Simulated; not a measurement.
# Simulated emission lines of Sc₂In

Sc₂In, hexagonal, space group P6₃/mmc (No. 194); a = 5.043 Å and c = 6.302 Å. Calculated with the LDA functional (a plane-wave cutoff of 420 eV and 12 × 12 × 6 k-points); the density of states was taken on 12 × 12 × 8 k-points. Each emission line was made from the density of states around the emitting atom, broadened by 0.8 eV (Gaussian, full width), by the core hole's lifetime and by 0.03 eV more for each eV of depth, for the lifetime of the hole that is left in the band, without transition matrix elements; energies count from the Fermi level, not from the core level.

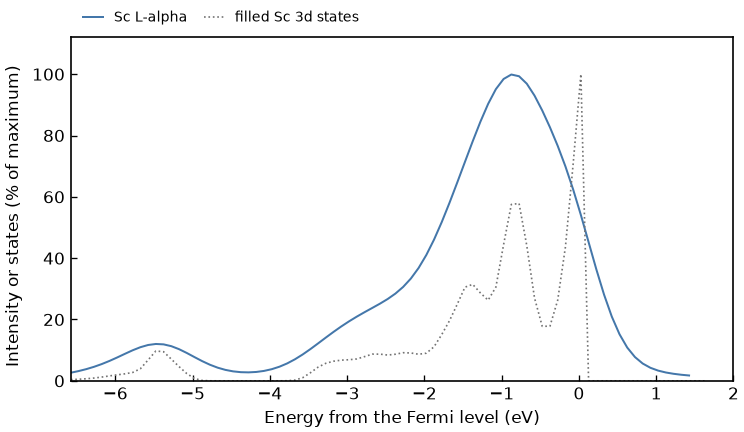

The maximum: Sc L-alpha at −0.8 eV. Each line shows only some of the states around its own atom: Sc L-alpha the d states of Sc.

Spin–orbit coupling is left out; with In it would split and shift some states. The structure is taken as given: this run doesn't tell whether it is the form that the compound takes at room conditions.

The run (SCF, states at listed k-points, bands and DOS, LDA, Sc2In, 6 atoms, k-mesh 12×12×6, cutoff 420 eV, dense mesh 12×12×8) took 17 s on 4 threads of Intel Xeon Platinum 8488C (Sapphire Rapids), shared host.
